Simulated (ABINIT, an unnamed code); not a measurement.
# A GW chain in ABINIT: Ag3SI (Pm-3m), part 3 of 3

Wanted: ground state, empty states, screening and self-energy for Ag3SI (Pm-3m).

ABINIT 10.8.3; PBEsol and many-body steps on it, plane waves. Known limits of the many-body steps: not at the basis limit; d shell near the gap, gap tends to lie low; no spin-orbit coupling; coarse k mesh.

So far. Step 4 (Empty states on the mesh, 2×2×2 mesh, 100 bands): On this mesh the gap is 0.674 eV. Step 5 (Screening, 2×2×2 mesh, 92 bands, screening to 98 eV): Local fields lower ε∞ by 7 %. On a Γ-centred mesh this coarse the value itself is usually too large, while a short band sum pulls it down.

### 6. Self-energy, 2×2×2 mesh, 92 bands, screening to 98 eV

The self-energy is evaluated for the states that the input lists, and the levels follow from it, in one-shot runs by the linearised quasiparticle equation.

This step: G0W0 on PBEsol, plane waves, norm-conserving pseudopotentials.

Input file run.abi:

```
acell 3*1.0 Angstrom
rprim 
  4.890000000000 0.000000000000 0.000000000000
  0.000000000000 4.890000000000 0.000000000000
  0.000000000000 0.000000000000 4.890000000000
ntypat 3
znucl 47 16 53
natom 5
typat 1 1 1 2 3
xred 
  0.500000000000 0.500000000000 0.000000000000
  0.000000000000 0.500000000000 0.500000000000
  0.500000000000 0.000000000000 0.500000000000
  0.500000000000 0.500000000000 0.500000000000
  0.000000000000 0.000000000000 0.000000000000
pp_dirpath "pseudos"
pseudos "Ag.upf, S.upf, I.upf"
ecut 37
ngkpt 2 2 2
nshiftk 1
shiftk 0 0 0
kptopt 1
chksymbreak 0
istwfk *1
occopt 1
irdwfk 1
optdriver 4
nband 92
gwcalctyp 0
ecutsigx 37
symsigma 1
nkptgw 2
kptgw 
  0.5000000000 0.5000000000 0.0000000000
  0.0000000000 0.0000000000 0.0000000000
bdgw 
  34 37
  33 38
ecuteps 3.6
irdscr 1
ppmodel 1
indata_prefix "in"
outdata_prefix "out"
tmpdata_prefix "tmp"
```

The run is started by

```console
> OMP_NUM_THREADS=1 mpirun -n 4 abinit run.abi > log
```

Numbers of over 12 decimals in the logs are rounded to 6 here.

The program printed:

```text
.Version 10.8.3 of ABINIT. v10.8.2 released Aug 2026.

 Symmetries : space group Pm -3 m (#221); Bravais cP (primitive cubic)
[... echo of the input left out ...]
== DATASET  1 ==================================================================
-   mpi_nproc: 4, omp_nthreads: 1 (-1 if OMP is not activated)

--- !DatasetInfo
iteration_state: {dtset: 1, }
dimensions: {natom: 5, nkpt: 4, mband: 92, nsppol: 1, nspinor: 1, nspden: 1, mpw: 8480, }
cutoff_energies: {ecut:  37.0, pawecutdg:  -1.0, }
electrons: {nelect:   7.00000000E+01, charge:   0.00000000E+00, occopt:   1.00000000E+00, tsmear:   1.00000000E-02, }

 SIGMA: Calculation of the GW corrections

 Based on a program developped by R.W. Godby, V. Olevano, G. Onida, and L. Reining.
 Incorporated in ABINIT by V. Olevano, G.-M. Rignanese, and M. Torrent.
.Using double precision arithmetic ; gwpc =  8

[... cell and pseudopotentials left out ...]
--------------------------------------------------------------------------------

 ==== K-mesh for the wavefunctions ====
 Number of points in the irreducible wedge :     4
[... list of points left out ...]
 Together with 48 symmetry operations and time-reversal symmetry
 yields     8 points in the full Brillouin Zone.

 ==== Q-mesh for screening function ====
 Number of points in the irreducible wedge :     4
[... list of points left out ...]
 Together with 48 symmetry operations and time-reversal symmetry
 yields     8 points in the full Brillouin Zone.

 vcoul_init : cutoff-mode = AUXILIARY_FUNCTION
 q-points for optical limit:   1
     1)      0.000010    0.000020    0.000030
 setmesh: FFT mesh size selected  =    54x   54x   54
          total number of points  =       157464

 Number of electrons calculated from density =   70.0000; Expected =   70.0000
 average of density, n =  0.088710
 r_s =    1.3910
 omega_plasma =   28.7305 [eV]

 === KS Band Gaps ===
  >>>> For spin  1
   Minimum direct gap =   0.9045 [eV], located at k-point      :   0.5000  0.5000  0.0000
   Fundamental gap    =   0.6742 [eV], Top of valence bands at :   0.5000  0.5000  0.0000
                                       Bottom of conduction at :   0.0000  0.0000  0.0000
 SIGMA fundamental parameters:
 PLASMON POLE MODEL  1
 number of plane-waves for SigmaX                 8409
 number of plane-waves for SigmaC and W            251
 number of plane-waves for wavefunctions          8409
 number of bands                                    92
 number of independent spin polarizations            1
 number of spinorial components                      1
 number of k-points in IBZ                           4
 number of q-points in IBZ                           4
 number of symmetry operations                      48
 number of k-points in BZ                            8
 number of q-points in BZ                            8
 number of frequencies for dSigma/dE                 9
 frequency step for dSigma/dE [eV]                0.25
 number of omega for Sigma on real axis              0
 max omega for Sigma on real axis  [eV]           0.00
 zcut for avoiding poles [eV]                     0.10

 EPSILON^-1 parameters (SCR file):
 dimension of the eps^-1 matrix on file            251
 dimension of the eps^-1 matrix used               251
 number of plane-waves for wavefunctions          8409
 number of bands                                    92
 number of q-points in IBZ                           4
 number of frequencies                               2
 number of real frequencies                          1
 number of imag frequencies                          1

 matrix elements of self-energy operator (all in [eV])

 Perturbative Calculation

--- !SelfEnergy_ee
iteration_state: {dtset: 1, }
kpoint     : [   0.500,    0.500,    0.000, ]
spin       : 1
KS_gap     :    0.904
QP_gap     :    1.645
Delta_QP_KS:    0.741
data: !SigmaeeData |
     Band     E0 <VxcDFT>   SigX SigC(E0)      Z dSigC/dE  Sig(E)    E-E0       E
       34   5.745 -17.398 -20.387   3.214   0.789  -0.267 -17.221   0.178   5.923
       35   5.745 -17.398 -20.387   3.214   0.789  -0.267 -17.221   0.178   5.923
       36   6.650 -11.398  -6.791  -3.472   0.809  -0.237 -10.480   0.918   7.568
       37   7.605  -9.347  -5.307  -3.331   0.813  -0.230  -8.771   0.576   8.181

--- !SelfEnergy_ee
iteration_state: {dtset: 1, }
kpoint     : [   0.000,    0.000,    0.000, ]
spin       : 1
KS_gap     :    2.364
QP_gap     :    3.261
Delta_QP_KS:    0.898
data: !SigmaeeData |
     Band     E0 <VxcDFT>   SigX SigC(E0)      Z dSigC/dE  Sig(E)    E-E0       E
       33   4.056 -11.567 -14.342   2.772   0.785  -0.274 -11.569  -0.002   4.053
       34   4.056 -11.567 -14.342   2.772   0.785  -0.274 -11.569  -0.002   4.053
       35   4.056 -11.567 -14.342   2.772   0.785  -0.274 -11.569  -0.002   4.053
       36   6.419 -15.054 -11.264  -2.669   0.798  -0.252 -14.159   0.895   7.315
       37   7.703 -12.962  -8.540  -3.256   0.807  -0.240 -12.022   0.941   8.643
       38   7.703 -12.962  -8.540  -3.256   0.807  -0.240 -12.022   0.941   8.643

== END DATASET(S) ==============================================================
================================================================================

 -outvars: echo values of variables after computation  --------
           etotal      0.0000000000E+00
            nband          92
             nkpt           4
          spgroup         221
 [... the other variables as echoed above ...]

 Calculation completed.
```

Numbers from this step:

```
G0W0 gap on the points computed              : 1.392 eV
starting gap on the mesh                     : 0.6743 eV
k of the valence top                         : 0.5, 0.5, 0
k of the conduction bottom                   : 0, 0, 0
Z at the valence top                         : 0.789
Z at the conduction bottom                   : 0.798
least direct G0W0 gap on the computed points : 1.645 eV
```

The gap on the mesh goes from 0.67 eV to 1.39 eV, a correction of +0.72 eV.

Limits: finite bands, cutoff and mesh; d shell near the gap, gap tends to lie low; no spin-orbit coupling; coarse k mesh. v1 is the top filled band, c1 the lowest empty one. Levels before and after the correction, in eV, zero at the valence-band top of each column:

|  | conduction bottom | valence top |
| --- | --- | --- |
| Kohn-Sham | 0.67 | 0.00 |
| G0W0 | 1.39 | 0.00 |

|  | level | energy (eV) |
| --- | --- | --- |
| Kohn-Sham | (0.5 0.5 0) v2-v1 | 0.000 |
| Kohn-Sham | (0.5 0.5 0) c1 | 0.905 |
| Kohn-Sham | (0.5 0.5 0) c2 | 1.860 |
| Kohn-Sham | Γ v3-v1 | -1.690 |
| Kohn-Sham | Γ c1 | 0.674 |
| Kohn-Sham | Γ c2-c3 | 1.958 |
| G0W0 | (0.5 0.5 0) v2-v1 | 0.000 |
| G0W0 | (0.5 0.5 0) c1 | 1.645 |
| G0W0 | (0.5 0.5 0) c2 | 2.258 |
| G0W0 | Γ v3-v1 | -1.870 |
| G0W0 | Γ c1 | 1.392 |
| G0W0 | Γ c2-c3 | 2.720 |

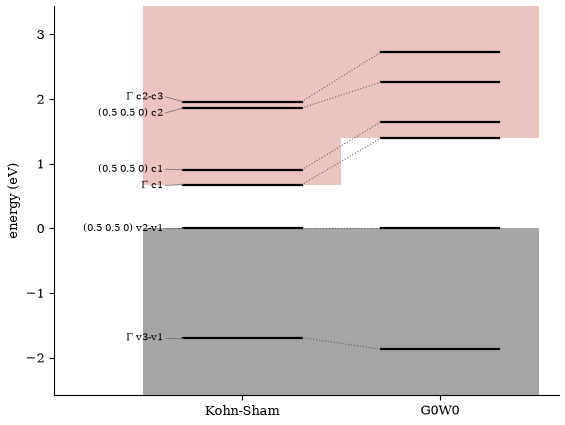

Levels before and after the correction. Shaded: valence and conduction bands.

### 8. What came out

| Quantity | Value |
| --- | --- |
| PBEsol gap | 0.67 eV, indirect |
| G0W0 gap on the mesh | 1.39 eV |
| GW settings | 2×2×2 mesh, 92 bands, screening to 98 eV, Godby-Needs plasmon pole |
| known limits | not at the basis limit; d shell near the gap, gap tends to lie low; no spin-orbit coupling; coarse k mesh |

What this shows: G0W0 moves the gap on the mesh from 0.67 eV to 1.39 eV (+0.72 eV), with Z of 0.79 and 0.80 at the edges. Local fields lower the RPA ε∞ on this mesh from 24.02 to 22.44; a Γ-centred mesh this coarse tends to raise both, most where the direct gap is narrow, while a short band sum lowers them. Only 2 of the mesh's irreducible points were corrected, so a valley elsewhere could overtake. The dearest step here is «bands along the symmetry lines». Bands and cutoff are finite, so the gap is not at the basis limit. The miss can reach some tenths of an eV and take either sign; the mesh is an error of its own. In the G0W0 run levels were corrected at 2 k points alone, so a gap called «on the mesh» is the least over those, and an edge elsewhere would be missed. The 2×2×2 mesh is coarse for this cell, which bears on the long-range parts of exchange and screening. A d shell, filled or nearly so, lies near the gap. One-shot GW converges very slowly in bands there, not always from below, and on a semilocal start the gap tends to come out low; starts rich in exact exchange can overshoot instead. The many-body steps are scalar-relativistic: spin-orbit coupling is not in them.

[Paths, hosts, dates, memory and timing lines, banners, echoed tables and standing remarks are left out of the program output.]

[Logs are printed without paths, hosts, clocks, repeated set-up lines and the standing remarks that a program may print on its own settings, such as how far it seeks lower states.]

[Runs of the session that timed out or met a known fault of the program may be left out.]

[Hosts, paths, dates, database ids (printed as entryN), source tags and the programs' standing remarks are cut or masked in the printed files.]

[G0W0 gaps are taken among the corrected bands and points alone; a level outside them can change the order at an edge.]

[Where the unnamed code stands beside ABINIT at settings called matched, ABINIT's density can come from a denser mesh and the files from another edition; pairs whose starting gaps differed by over 0.03 eV were left out, so agreement reads better than it is.]
